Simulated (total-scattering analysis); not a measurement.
# Which pairs make the peaks of G(r)? The case of liquid CsBr

The sample is liquid CsBr at 1690 K, 512 atoms in a periodic box. The method: classical molecular dynamics, Lennard-Jones and Coulomb ion parameters for SPC/E (Joung and Cheatham, J. Phys. Chem. B 112, 9020 (2008)), full charges. The density is 2.20 g/cm³. All curves are averages over 5.2 ps.

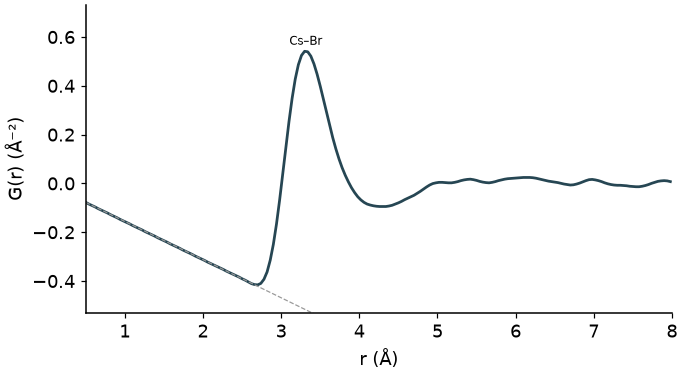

Here the peak at 3.32 Å comes mainly from Cs–Br pairs. Each Cs has 4.4 Br neighbours up to 5.20 Å, the first minimum of that pair's own function. At small r no two atoms meet, and G(r) follows −4πρ₀r (dashed) with ρ₀ = 0.0124 atoms per Å³. Measured curves are checked by that slope. The curve includes the broadening of a measurement up to Q = 20 Å⁻¹ with a Lorch window. It is the one for X-rays.

Unless a measurement is named, the values are calculated.

Run time: 41 s on 1 thread of Intel Xeon 6975P-C (Granite Rapids), shared host (LAMMPS, dynamics of 29500 steps in all, CsBr, 512 atoms).
